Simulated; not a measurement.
**Single-point calculation, with input and output: Ni₃Ge (part 1 of 2)**

The run: single-point calculation of Ni₃Ge (interface cell, 16 atoms in the cell). Method and program: DFT PBE, scalar-relativistic, plane waves, PAW, no spin polarisation.

The structure derives from a Materials Project entry. It belongs to a series of runs on one base structure; here: antiphase boundary on (0 0 1), shift by [0.5, 0, 0.5] of the cube, relaxed, on a denser mesh. Figures and captions count atoms from 1; the log counts them from 0 in places.

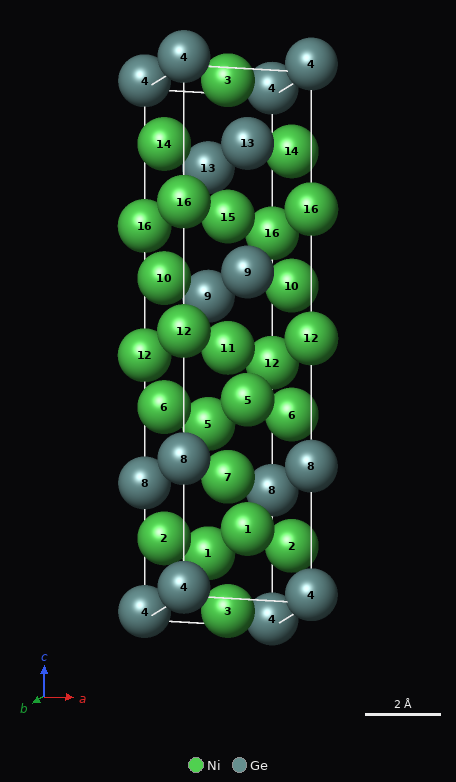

The structure as given in the input (spheres-only view of the cell of the calculation, seen at an oblique angle; atoms are numbered from 1 in the order of the input). An atom can appear more than once, as a periodic image.

## Input file
```yaml
crystal:
  lattice:
    - [3.5779172057, 0.0, 0.0]
    - [0.0, 3.5779172057, 0.0]
    - [0.0, 0.0, 14.498039767]
  atoms:
    - { symbol: Ni, position: [0.5, 0.0, 0.1326935405] }
    - { symbol: Ni, position: [0.0, 0.5, 0.1308015323] }
    - { symbol: Ni, position: [0.5, 0.5, 0.0010464554] }
    - { symbol: Ge, position: [0.0, 0.0, 0.0158175929] }
    - { symbol: Ni, position: [0.5, 0.0, 0.3763630676] }
    - { symbol: Ni, position: [0.0, 0.5, 0.378193191] }
    - { symbol: Ni, position: [0.5, 0.5, 0.2538356692] }
    - { symbol: Ge, position: [0.0, 0.0, 0.258074643] }
    - { symbol: Ge, position: [0.5, 0.0, 0.616925357] }
    - { symbol: Ni, position: [0.0, 0.5, 0.6211643308] }
    - { symbol: Ni, position: [0.5, 0.5, 0.496806809] }
    - { symbol: Ni, position: [0.0, 0.0, 0.4986369324] }
    - { symbol: Ge, position: [0.5, 0.0, 0.8591824071] }
    - { symbol: Ni, position: [0.0, 0.5, 0.8739535446] }
    - { symbol: Ni, position: [0.5, 0.5, 0.7441984677] }
    - { symbol: Ni, position: [0.0, 0.0, 0.7423064595] }
basis:
  ecutwfc: 420
kpoints:
  mp_grid: { grid: [16, 16, 6] }
hamiltonian:
  xc: pbe
scf:
  occupations: { method: gaussian, width: 0.1 }
output:
  forces: true
  stress: true
  eigenvalues: true
  write_density: true
  write_potential: true
  elf: true
  volumetric_format: npy
```

Command:
```bash
dft run input.yaml --threads 4 --pin off --max-ram 11264MiB --backend cpu --events-out ev --progress --plain --runs-dir out
```

## Output
```
Engine: dft, x86_64-unknown-linux-gnu
Pseudopotentials: kind: paw
Pseudopotential: Ni, paw, valence charge 18, recommended cutoff 420 eV (normal), Ni.paw
Pseudopotential: Ge, paw, valence charge 14, recommended cutoff 420 eV (normal), Ge.paw
Functional definition: PBE
  parameter kappa = 0.804
  parameter beta = 0.06672455060314922
  exchange = pbe_x(kappa = kappa, mu = beta*pi^2/3)
  correlation = pbe_c(beta = beta)
Crystal: 16 atoms, lattice volume = 185.597 Å³
Basis set: ecut = 420 eV, 3613 PW (Γ), exchange–correlation on 48×48×200 points (8 copies of the dense FFT grid, shifted against one another)
Bands: 164, of which v1, the nominal top of the filled ones, is band 136 counted from 1 (135 counted from 0)
Symmetry: 8 space group operations
Space group: Pmma (ITA 51), of the structure as read, at distance tolerance 5.7e-5 Å
k-points: 324 of 1536
Non-local potential: Ni, projectors of the file, l = 0: 3, l = 1: 2, l = 2: 3, l = 3: 1
Non-local potential: Ge, projectors of the file, l = 0: 2, l = 1: 2, l = 2: 3, l = 3: 1
PAW form: soft (Blöchl's): semilocal exchange-correlation on the pseudo side does not see the compensation charge
PAW one-centre angular grid: Ni, 590 points (default); XC on 64 Gauss nodes
PAW one-centre angular grid: Ge, 590 points (default); XC on 64 Gauss nodes
Initial density: superposition of atomic densities (neutral atoms: chi_scale 0, normalization atom), corrected by the library's trained network
Initial wavefunctions: pseudopotential atomic-orbital guess
Functional: x = pbe(κ = 0.804, μ = 0.2195149727645171), c = pbe(β = 0.06672455060314922)
SCF iter   1: F=—  HF=-87260.072171 eV  |F-HF|=—  |Δ(HF+E_count)|=         —  Δρ=8.44e-3  dr2=2.08e-1  ethr=1.77e-3  ⟨swp⟩=4.9  Hψ=157351  notcnv=0  defer=3609
preconditioner: auto → Kerker (q_TF=auto, 2.908 Å⁻¹)  [metal: Δε(μ)=0.002 eV  Ē_g=12.825 eV  σ=0.100 eV  W_gap=0.01  n_scr=84 (ndim 8)  ℏωp=36.2 eV  f_vac=0.000  D(μ)=9.64/eV (n_scr^D=94)]
SCF iter   2: F=—  HF=-87260.065897 eV  |F-HF|=—  |Δ(HF+E_count)|=   6.27e-3  Δρ=3.51e-3  dr2=7.50e-2  ethr=7.64e-5  ⟨swp⟩=1.6  Hψ=63035  notcnv=0  defer=3639
SCF iter   3: F=—  HF=-87260.063048 eV  |F-HF|=—  |Δ(HF+E_count)|=   2.85e-3  Δρ=1.17e-3  dr2=1.66e-2  ethr=2.76e-5  ⟨swp⟩=1.0  Hψ=47076  notcnv=0  defer=3639
SCF iter   4: F=—  HF=-87260.062409 eV  |F-HF|=—  |Δ(HF+E_count)|=   6.39e-4  Δρ=4.26e-4  dr2=2.19e-3  ethr=6.09e-6  ⟨swp⟩=1.1  Hψ=47622  notcnv=0  defer=3639
SCF iter   5: F=—  HF=-87260.062294 eV  |F-HF|=—  |Δ(HF+E_count)|=   1.15e-4  Δρ=1.81e-4  dr2=1.99e-4  ethr=8.05e-7  ⟨swp⟩=1.7  Hψ=48250  notcnv=0  defer=3639
SCF iter   6: F=—  HF=-87260.062280 eV  |F-HF|=—  |Δ(HF+E_count)|=   1.39e-5  Δρ=8.63e-5  dr2=4.59e-5  ethr=7.31e-8  ⟨swp⟩=2.0  Hψ=67218  notcnv=0  defer=3639
SCF iter   7: F=—  HF=-87260.062014 eV  |F-HF|=—  |Δ(HF+E_count)|=   2.65e-4  Δρ=3.25e-5  dr2=1.22e-5  ethr=1.69e-8  ⟨swp⟩=2.0  Hψ=54624  notcnv=0  defer=3639
SCF iter   8: F=—  HF=-87260.062014 eV  |F-HF|=—  |Δ(HF+E_count)|=   9.41e-7  Δρ=2.31e-5  dr2=7.99e-7  ethr=4.47e-9  ⟨swp⟩=2.0  Hψ=55475  notcnv=0  defer=3639
SCF iter   9: F=—  HF=-87260.062013 eV  |F-HF|=—  |Δ(HF+E_count)|=   1.91e-7  Δρ=5.23e-6  dr2=1.19e-7  ethr=2.94e-10  ⟨swp⟩=2.0  Hψ=79962  notcnv=0  defer=3639
SCF iter  10: F=-87260.062013 eV  HF=-87260.062013 eV  |F-HF|=2.18e-8  |Δ(HF+E_count)|=   1.98e-8  Δρ=2.47e-6  dr2=2.18e-8  ethr=3.68e-11  ⟨swp⟩=12.2  Hψ=369947  notcnv=0
SCF 1 converged in 10 iterations: F = -87260.062013 eV  dr2 = 2.18e-8
  greatest PAW one-centre occupation: 1.001 electrons in one spin orbital (limit 2), on the Ni atom at site 13 (counted from 0), in its partial waves of l = 1
```

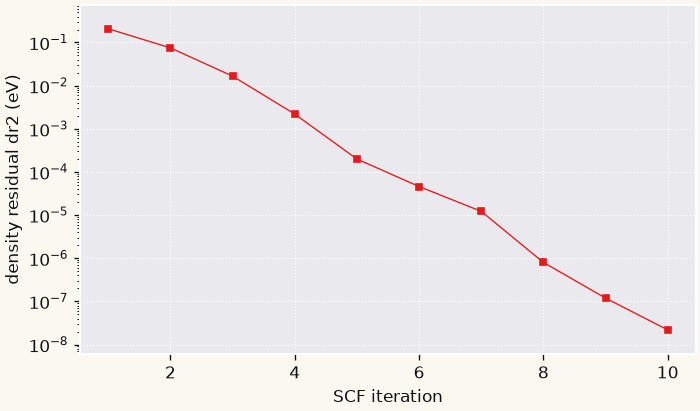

Convergence of the self-consistent field: density residual dr2 against the SCF iteration. The residual falls at every step.

```
SCF converged after 10 iterations
Free energy (F): -87260.062013 eV
Harris-Foulkes:  -87260.062013 eV  (|F-HF|=2.18e-8)
Internal energy: -87260.010067 eV  (E = F + TS)
E sigma→0 (E₀):  -87260.036040 eV
Entropy (-TS):   -0.051946 eV (-3.247 meV/atom)
Fermi energy:    17.619813 eV
--- Per-component energies (eV) ---
  E_band       = -3612.968599
  E_kinetic    = 3858.165321
  E_local      = -51248.741083  (includes V_loc(G=0)·N_el)
  E_nonlocal   = 9337.838737
  E_hartree    = 21819.687236
  E_xc         = -1324.232715
  E_vxc        = -1577.187368  (∫ρ·V_xc dr)
  E_paw        = -27673.285232  (= ΣΔE_a)
  E_vpaw       = -7622.425883  (= ΣTr[D̂ρ^β])
  E_aug_tail   = 0.006734  (compensation charges beyond the density's cutoff)
  E_ewald      = -42029.449064
  E_smearing   = -0.051946  (= −TS)
  E_closure    = -0.000000  (closes the sum)
  Σ components = -87260.062013   (vs F -87260.062013, Δ=0.00e0)
--- Forces (eV/Å), atoms counted from 1 ---
  atom   1  Ni     0.00000000     0.00000000    -0.00390679
  atom   2  Ni     0.00000000     0.00000000    -0.00213611
  atom   3  Ni     0.00000000     0.00000000    -0.00802092
  atom   4  Ge     0.00000000     0.00000000     0.00794488
  atom   5  Ni     0.00000000     0.00000000     0.00264705
  atom   6  Ni     0.00000000     0.00000000    -0.00028087
  atom   7  Ni     0.00000000     0.00000000    -0.00148408
  atom   8  Ge     0.00000000     0.00000000     0.00209182
  atom   9  Ge     0.00000000     0.00000000    -0.00209182
  atom  10  Ni     0.00000000     0.00000000     0.00148408
  atom  11  Ni     0.00000000     0.00000000     0.00028087
  atom  12  Ni     0.00000000     0.00000000    -0.00264705
  atom  13  Ge     0.00000000     0.00000000    -0.00794488
  atom  14  Ni     0.00000000     0.00000000     0.00802092
  atom  15  Ni     0.00000000     0.00000000     0.00213611
  atom  16  Ni     0.00000000     0.00000000     0.00390679
  max |Σ_I F_I| component: 8.67e-19 eV/Å
--- Stress (GPa, compression-positive) ---
       -0.314172       0.000000       0.000000
        0.000000      -0.372906       0.000000
        0.000000       0.000000       0.011234
  P = ⅓ Tr σ = -0.2253 GPa (-2.253 kbar)
--- Band table (eV; the first three rows and the last of 324) ---
  k-point 0: bands = ["-85.5184", "-85.5110", "-85.4809", "-85.4808", "-85.4444", "-85.4444", "-85.3888", "-85.3874", "-85.3714", "-85.3554", "-85.3362", "-85.3325", "-45.9894", "-45.9775", "-45.9705", "-45.9595", "-45.9583", "-45.9565", "-45.9533", "-45.9525", "-45.9441", "-45.9406", "-45.9014", "-45.8998", "-45.8650", "-45.8579", "-45.8559", "-45.8559", "-45.8516", "-45.8357", "-45.8306", "-45.8193", "-45.8128", "-45.7899", "-45.7681", "-45.7613", "-45.7576", "-45.7548", "-45.7524", "-45.7370",
      "-45.7305", "-45.7299", "-45.7102", "-45.7084", "-45.6898", "-45.6818", "-45.6760", "-45.6660", "-7.2478", "-7.2291", "-7.2100", "-7.2056", "-7.1785", "-7.1783", "-7.1780", "-7.1646", "-7.1629", "-7.1602", "-7.0874", "-7.0874", "-7.0756", "-7.0756", "-7.0755", "-7.0754", "-7.0738", "-7.0738", "-7.0720", "-7.0720", "5.0564", "5.9029", "6.0746", "7.6278", "9.9510", "11.8711", "12.0262", "13.1380", "13.3655", "13.7118", "13.7293", "13.8000",
      "14.0100", "14.0312", "14.1044", "14.1671", "14.2259", "14.2494", "14.2539", "14.2612", "14.2856", "14.4975", "14.5194", "14.7930", "14.8345", "14.8471", "14.8638", "15.0467", "15.1579", "15.2283", "15.4416", "15.5521", "15.5601", "15.6292", "15.7168", "15.7605", "15.8321", "16.0122", "16.0520", "16.1103", "16.1172", "16.1430", "16.1767", "16.2119", "16.2220", "16.2389", "16.4656", "16.5605", "16.6168", "16.7175", "16.7607", "16.8091",
      "16.9058", "16.9279", "16.9565", "16.9662", "17.0021", "17.0082", "17.0167", "17.1404", "17.1535", "17.2172", "17.3561", "17.3595", "17.3725", "17.5751", "17.5797", "17.5797", "17.6921", "17.6929", "18.8291", "18.8402", "18.9964", "19.1609", "20.0313", "21.0521", "21.0794", "21.6676", "21.6757", "22.0499", "22.8517", "22.9227", "23.1713", "24.1103", "24.1397", "24.2237", "24.2248", "25.5601", "25.6136", "25.6400", "25.7547", "25.7549",
      "25.8719", "25.9973", "27.0673", "27.4051"]
```

Timing: the PBE single point behind this (16 atoms in its input) needed 3.6 min on 4 threads of Intel Xeon Platinum 8488C (Sapphire Rapids), with a peak memory of 6.1 GiB. The host was shared, and the program was a development build.
